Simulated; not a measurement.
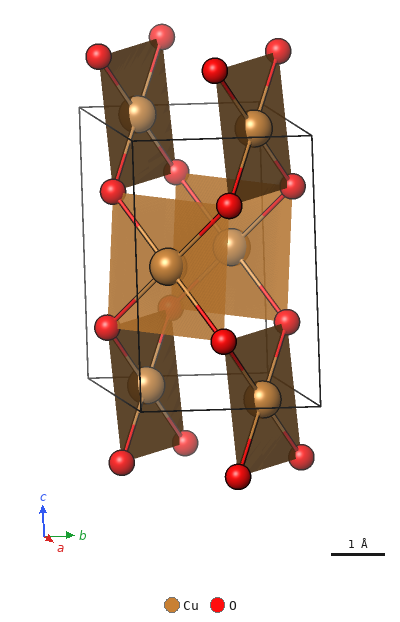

**Figure 1.** The structure as given in the input (polyhedral view of the cell 2 times as large as that of the calculation, set on its symmetry axes, seen slightly off an axis; polyhedra are completed across the faces of the cell).

# Single-point calculation, with input and output: CuO

CuO (C2/c, 4 atoms in the cell), computed with DFT, r2SCAN, plane waves, PAW, spin-polarised.

The structure derives from an entry of the Crystallography Open Database. Some settings of this run were made unusual or wrong on purpose.

Input file
```yaml
crystal:
  lattice:
    - [2.34195, -1.7367, 0.0]
    - [2.34195, 1.7367, 0.0]
    - [-0.7775, 0.0, 5.06325]
  atoms:
    - { symbol: Cu, position: [0.0, 0.5, 0.0], spin: 1.0 }
    - { symbol: Cu, position: [0.5, 0.0, 0.5], spin: 1.0 }
    - { symbol: O, position: [0.5279, 0.4721, 0.25] }
    - { symbol: O, position: [0.4721, 0.5279, 0.75] }
magnetization:
  spin_polarized: true
hamiltonian:
  xc: r2scan
  pseudopotentials: { kind: paw }
basis:
  ecutwfc: 60
kpoints:
  mp_grid: { grid: [7, 7, 4] }
scf:
  occupations: { method: gaussian, width: 0.1 }
  lower_state_search: "off"
  max_iter: 80
output:
  forces: true
  stress: true
```

Command:
```bash
dft run input.yaml --threads 2 --pin off --max-ram 5120MiB --backend cpu --events-out ev --progress --plain --runs-dir out
```

What the program printed
```
Warning: basis.ecutwfc = 60 eV is below the records' recommended 500 eV, and the density's cutoff is lower with it unless basis.ecutrho_ratio is high enough to keep the records' density cutoff: compare with a run at a higher cutoff
Engine: dft, x86_64-unknown-linux-gnu
Pseudopotentials: kind: paw
Pseudopotential: Cu, paw, valence charge 19, recommended cutoff 500 eV (meta_gga), Cu.paw
Pseudopotential: O, paw, valence charge 6, recommended cutoff 500 eV (meta_gga), O.paw
Functional definition: r2SCAN
  parameter k0 = 0.174
  parameter k1 = 0.065
  parameter a1 = 4.9479
  exchange = r2scan_x(k0 = k0, k1 = k1, a1 = a1)
  correlation = r2scan_c
Crystal: 4 atoms, lattice volume = 41.187 Å³
Basis set: ecut = 60 eV, 43 PW (Γ), exchange–correlation on 32×32×60 points (64 copies of the dense FFT grid, shifted against one another)
Bands: 32, of which v1, the nominal top of the filled ones, is band 25 counted from 1 (24 counted from 0)
Symmetry: 4 space group operations
Space group: C2/c (ITA 15), of the structure as read, at distance tolerance 3.5e-5 Å
Magnetic group: BNS 15.85 (UNI 92), of the structure as read, at distance tolerance 3.5e-5 Å
k-points: 60 of 196
Non-local potential: Cu, projectors of the file, l = 0: 3, l = 1: 2, l = 2: 3, l = 3: 1
Non-local potential: O, projectors of the file, l = 0: 2, l = 1: 2, l = 2: 1
PAW form: soft (Blöchl's): semilocal exchange-correlation on the pseudo side does not see the compensation charge
PAW frozen core: Cu, regenerated for the run's functional (the file was generated under x = pbe(κ = 0.804, μ = 0.2195149727645171), c = pbe(β = 0.06672455060314922))
PAW frozen core: O, regenerated for the run's functional (the file was generated under x = pbe(κ = 0.804, μ = 0.2195149727645171), c = pbe(β = 0.06672455060314922))
PAW one-centre angular grid: Cu, 590 points (default); XC on 160 Gauss nodes
PAW one-centre angular grid: O, 302 points (default); XC on 160 Gauss nodes
Initial density: superposition of atomic densities (chi_scale 0.1, normalization cell, long waves kept (reshape's long-wave potential 0.00 eV rms))
Starting moments: Σ|m| = 2 μB on 2 of 4 sites
Initial wavefunctions: pseudopotential atomic-orbital guess
Functional: x = r2scan, c = r2scan; τ floored in thin density (d = 2e-4 eV/Å³)
SCF iter   1: F=-10445.061750 eV  HF=-12970.051924 eV  |F-HF|=2.52e3  |Δ(HF+E_count)|=         —  Δρ=1.72e0 (↑1.72e0 ↓1.52e0)  dr2=2.63e3  dr2_τ=8.16e0  dr2_m=4.16e0  M=0.194 μB ∫|m|=0.194 μB  β_m=0.30  ethr=3.10e-3  ⟨swp⟩=1.0  Hψ=5204  notcnv=0
preconditioner: auto → none  [metal: Δε(μ)=0.017 eV  Ē_g=24.435 eV  σ=0.100 eV  W_gap=0.09  n_scr=20 (ndim 8)  ℏωp=38.8 eV  f_vac=0.346  D(μ)=1.60/eV (n_scr^D=12)  sad-step TF]
SCF iter   2: F=-10547.694588 eV  HF=-12129.801759 eV  |F-HF|=1.58e3  |Δ(HF+E_count)|=    8.40e2  Δρ=1.33e0 (↑1.33e0 ↓1.19e0)  dr2=1.68e3  dr2_τ=5.69e1  dr2_m=2.07e0  M=0.152 μB ∫|m|=0.152 μB  β_m=0.30  ethr=3.10e-3  ⟨swp⟩=2.0  Hψ=8238  notcnv=0  defer=156  κ⁻¹=1.0e0(r=1)
SCF iter   3: F=-10655.727525 eV  HF=-10616.505804 eV  |F-HF|=3.92e1  |Δ(HF+E_count)|=    1.51e3  Δρ=2.17e-1 (↑2.17e-1 ↓2.12e-1)  dr2=5.33e1  dr2_τ=2.25e-1  dr2_m=1.77e-1  M=0.028 μB ∫|m|=0.028 μB  β_m=0.30  ethr=3.10e-3  ⟨swp⟩=2.9  Hψ=9833  notcnv=0  defer=186  κ⁻¹=1.8e-4(r=2)
SCF iter   4: F=-10657.499500 eV  HF=-10618.555372 eV  |F-HF|=3.89e1  |Δ(HF+E_count)|=    2.05e0  Δρ=1.82e-1 (↑1.79e-1 ↓1.82e-1)  dr2=2.49e1  dr2_τ=2.64e-1  dr2_m=6.28e-2  M=0.043 μB ∫|m|=0.043 μB  β_m=0.30  ethr=3.10e-3  ⟨swp⟩=1.9  Hψ=6023  notcnv=0  defer=182  κ⁻¹=1.8e-4(r=3)
SCF iter   5: F=-10658.446769 eV  HF=-10658.329193 eV  |F-HF|=1.18e-1  |Δ(HF+E_count)|=    3.98e1  Δρ=1.46e-2 (↑7.16e-3 ↓1.46e-2)  dr2=9.59e-2  dr2_τ=7.91e-4  dr2_m=2.97e-2  M=0.016 μB ∫|m|=0.016 μB  β_m=0.30  ethr=3.10e-3  ⟨swp⟩=2.0  Hψ=6781  notcnv=0  defer=200  κ⁻¹=2.3e-6(r=4)
SCF iter   6: F=-10658.450679 eV  HF=-10658.398277 eV  |F-HF|=5.24e-2  |Δ(HF+E_count)|=   6.91e-2  Δρ=1.06e-2 (↑4.46e-3 ↓1.06e-2)  dr2=5.03e-2  dr2_τ=6.04e-5  dr2_m=1.46e-2  M=0.013 μB ∫|m|=0.013 μB  β_m=0.32  ethr=1.92e-4  ⟨swp⟩=1.1  Hψ=5128  notcnv=0  defer=202
Mixer restart at iter 6: flushing history
spin-set hold released at iteration 6 (site moments contracting): the magnetisation degrees of freedom join the quasi-Newton model from the next iteration; the mixer history was flushed
SCF iter   7: F=-10658.452488 eV  HF=-10658.424824 eV  |F-HF|=2.77e-2  |Δ(HF+E_count)|=   2.65e-2  Δρ=7.22e-3 (↑2.96e-3 ↓7.22e-3)  dr2=2.26e-2  dr2_τ=2.69e-5  dr2_m=6.85e-3  M=0.010 μB ∫|m|=0.010 μB  β_m=0.37  ethr=1.01e-4  ⟨swp⟩=1.0  Hψ=4077  notcnv=0  defer=202  κ⁻¹=1.0e0(r=1)
SCF iter   8: F=-10658.453637 eV  HF=-10658.453224 eV  |F-HF|=4.12e-4  |Δ(HF+E_count)|=   2.84e-2  Δρ=4.61e-4 (↑3.35e-4 ↓4.61e-4)  dr2=2.03e-4  dr2_τ=2.16e-7  dr2_m=1.78e-5  M=0.002 μB ∫|m|=0.002 μB  β_m=0.30  ethr=4.51e-5  ⟨swp⟩=1.8  Hψ=4287  notcnv=0  defer=202  κ⁻¹=4.7e-4(r=2)
SCF iter   9: F=-10658.453627 eV  HF=-10658.453613 eV  |F-HF|=1.37e-5  |Δ(HF+E_count)|=   3.89e-4  Δρ=6.71e-5 (↑6.71e-5 ↓4.20e-5)  dr2=7.86e-7  dr2_τ=2.64e-8  dr2_m=9.54e-7  M=0.001 μB ∫|m|=0.001 μB  β_m=0.82  ethr=4.06e-7  ⟨swp⟩=2.0  Hψ=5329  notcnv=0  defer=202  κ⁻¹=9.7e-6(r=3)
SCF iter  10: F=-10658.453626 eV  HF=-10658.453623 eV  |F-HF|=3.31e-6  |Δ(HF+E_count)|=   1.01e-5  Δρ=2.21e-5 (↑2.21e-5 ↓1.39e-5)  dr2=1.87e-7  dr2_τ=1.53e-9  dr2_m=7.22e-8  M=0.000 μB ∫|m|=0.000 μB  β_m=0.43  ethr=2.00e-10  ⟨swp⟩=4.0  Hψ=10228  notcnv=0  κ⁻¹=7.3e-6(r=4)
SCF iter  11: F=-10658.453626 eV  HF=-10658.453626 eV  |F-HF|=2.46e-7  |Δ(HF+E_count)|=   3.11e-6  Δρ=6.63e-6 (↑5.14e-6 ↓6.63e-6)  dr2=2.75e-8  dr2_τ=7.16e-11  dr2_m=4.75e-9  M=0.000 μB ∫|m|=0.000 μB  β_m=0.38  ethr=2.00e-10  ⟨swp⟩=3.1  Hψ=8597  notcnv=0  κ⁻¹=5.2e-7(r=5)
iter 12 did not close the SCF: its close was put off for a magnetic moment that had not settled (scf_convergence_deferred on its scf_iter line)
SCF iter  12: F=-10658.453626 eV  HF=-10658.453626 eV  |F-HF|=2.44e-8  |Δ(HF+E_count)|=   2.25e-7  Δρ=3.08e-6 (↑2.12e-6 ↓3.08e-6)  dr2=4.22e-9  dr2_τ=1.26e-11  dr2_m=1.29e-9  M=0.000 μB ∫|m|=0.000 μB  β_m=0.30  ethr=5.49e-11  ⟨swp⟩=2.8  Hψ=7586  notcnv=0  κ⁻¹=1.0e-7(r=6)
SCF iter  13: F=-10658.453626 eV  HF=-10658.453626 eV  |F-HF|=2.24e-10  |Δ(HF+E_count)|=   2.45e-8  Δρ=1.94e-7 (↑1.72e-7 ↓1.94e-7)  dr2=3.00e-11  dr2_τ=2.59e-13  dr2_m=6.03e-12  M=0.000 μB ∫|m|=0.000 μB  ethr=8.43e-12  ⟨swp⟩=1.0  Hψ=8355  notcnv=0
WARN: the starting moments were not kept: the SCF closed with an absolute magnetisation of 1.5e-6 μB, where they sum to 2 μB in size (2 sites). That is at most 0.1 of that sum. Measured as dr2_m measures the in/out step, that magnetisation stands 3.2e-13 eV from none, at or under the dr2_threshold of 1.0e-7 eV: it is no larger than a step whose dr2_m would equal this threshold. The system may hold no moment; this SCF shows only that its start led to no more than that. To try another start: raise the starting moments (crystal.atoms[].spin, magnetization.per_species, magnetization.initial_magnetization, or on a non-collinear deck that types none of these the spinor_matrix: blocks that start its atoms; where the total moment is fixed, keep their sum and leave initial_magnetization as it is; typed ones take the place of any that the run laid by itself, positive ones on a crystal's lanthanoids without a Hubbard term where scf.initial_density.shell_occupations: [] is typed) or, if the notice of its spin-set hold's release reads "site moments contracting" or "site moments show no strong build", lengthen the hold (scf.mixing.spin_hold: { on: { confirm: 4 } }). Each may lead to a state that holds a moment. A second SCF, from the converged charge density, with the starting moments and any scf.initial_density.shell_occupations laid on it anew, would have followed, and was not run: the deck does not ask for one (magnetization.retry_lost_moments is false, the default). To let it run, set magnetization.retry_lost_moments: true and run the deck again, where that key's refused combinations let it; where memory then withholds it, that run's warning says so.
SCF 1 converged in 13 iterations: F = -10658.453626 eV  dr2 = 3.00e-11
  greatest PAW one-centre occupation: 1.717 electrons in one spin orbital (limit 2), on the Cu atom at site 0 (counted from 0), in its partial waves of l = 1
```

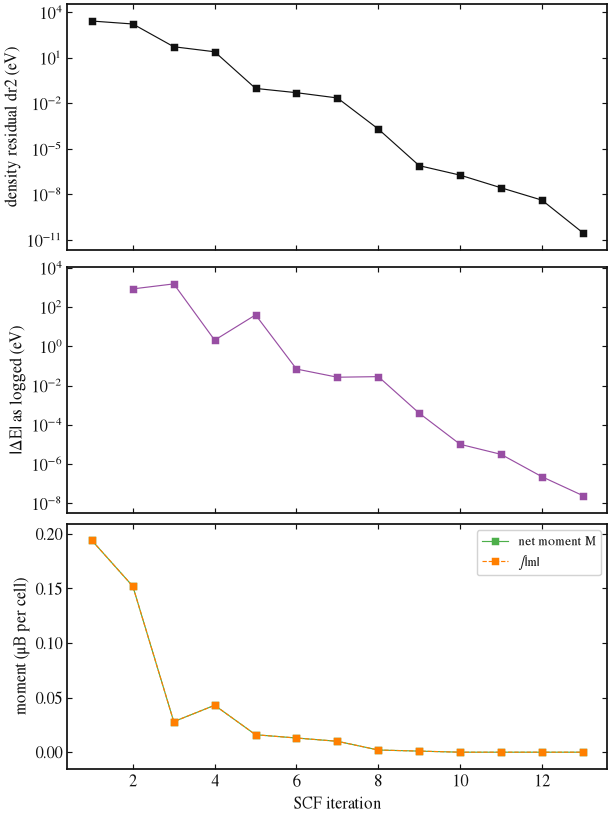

**Figure 2.** Convergence of the self-consistent field: density residual dr2, size of the energy change and magnetic moment against the SCF iteration. The residual falls at every step. The net moment goes from 0.2 to 0.0 μB per cell, and ∫|m| falls to zero.

```
this state was not tested for a lower state beside it, because the mixer in use, unlike msr1, does not test its closes by its own steps (another_mixer; see scf.mixing.algorithm and scf.lower_state_search)
SCF converged after 13 iterations
Magnetization: 0.0000 μB (25.0000 up, 25.0000 down)
Absolute magnetization: 0.0000 μB (∫|ρ↑−ρ↓|, with the PAW one-centre terms)
Spin contamination: 0.0000 ħ² per cell (⟨S²⟩ above its minimum at these occupations)
Per-site moments (μB) at R_I (Å): [(1.9604833493388998e-8, 0.7703653224482305), (1.960483381083325e-8, 0.7703653224482305), (1.3578485139661453e-7, 0.7703653224482305), (1.357848514645911e-7, 0.7703653224482305)]
Free energy (F): -10658.453626 eV
Harris-Foulkes:  -10658.453626 eV  (|F-HF|=2.24e-10)
Internal energy: -10658.449824 eV  (E = F + TS)
E sigma→0 (E₀):  -10658.451725 eV
Entropy (-TS):   -0.003803 eV (-0.951 meV/atom)
Fermi energy:    35.025943 eV
--- Per-component energies (eV) ---
  E_band       = -1141.957424
  E_kinetic    = 1448.282333
  E_local      = -2360.007604  (includes V_loc(G=0)·N_el)
  E_nonlocal   = 124.275963
  E_hartree    = 350.369999
  E_xc         = -582.754509
  E_vxc        = -849.714313  (∫ρ·V_xc dr)
  E_paw        = -2934.970033  (= ΣΔE_a)
  E_vpaw       = -245.791460  (= ΣTr[D̂ρ^β])
  E_aug_tail   = -13.827714  (compensation charges beyond the density's cutoff)
  E_vtau       = 54.085286  (kinetic-family band-sum trace: ∫τ·v_τ [+ j·A + Jᵃ·Aᵃ] dr)
  E_ewald      = -6689.152161
  E_core_change = -0.666098  (= ΣΔE_core)
  E_smearing   = -0.003803  (= −TS)
  E_closure    = -0.000000  (closes the sum)
  Σ components = -10658.453626   (vs F -10658.453626, Δ=0.00e0)
--- Forces (eV/Å), atoms counted from 1 ---
  atom   1  Cu    -0.00000000    -0.00000000     0.00000000
  atom   2  Cu    -0.00000000     0.00000000     0.00000000
  atom   3  O      0.00000000   -31.46354165     0.00000000
  atom   4  O      0.00000000    31.46354165     0.00000000
  max |Σ_I F_I| component: 2.52e-29 eV/Å
--- Stress (GPa, compression-positive) ---
   -13072.255729       0.000000     206.486424
        0.000000  -13373.202532       0.000000
      206.486424       0.000000  -12791.138782
  P = ⅓ Tr σ = -13078.8657 GPa (-130788.657 kbar)
```

Outcome

| quantity | value |
| --- | --- |
| outcome | converged |
| space group (tolerance 0.01 Å) | C2/c (15) |
| electrons treated | 50 |
| free energy | −10658.4536 eV |
| Fermi energy | 35.026 eV |
| net moment of the cell | 0.00 μB |
| integrated absolute moment | 0.00 μB |
| pressure | −13078.87 GPa |
| largest force (length of the vector) | 31.464 eV/Å |
| hardware | 2 threads of Intel Xeon (Granite Rapids), 64 GiB of memory available, shared host |
| wall time | 1.1 s (CPU time 2 s) |
| peak memory | 0.29 GiB |

What went wrong

Some settings of this run were drawn to be unusual or wrong. It converged; results that depend on the unusual settings are not reference values. Warnings of the run: the cutoff is below the recommended one; some starting moments were not kept; the state was not tested for a lower one.
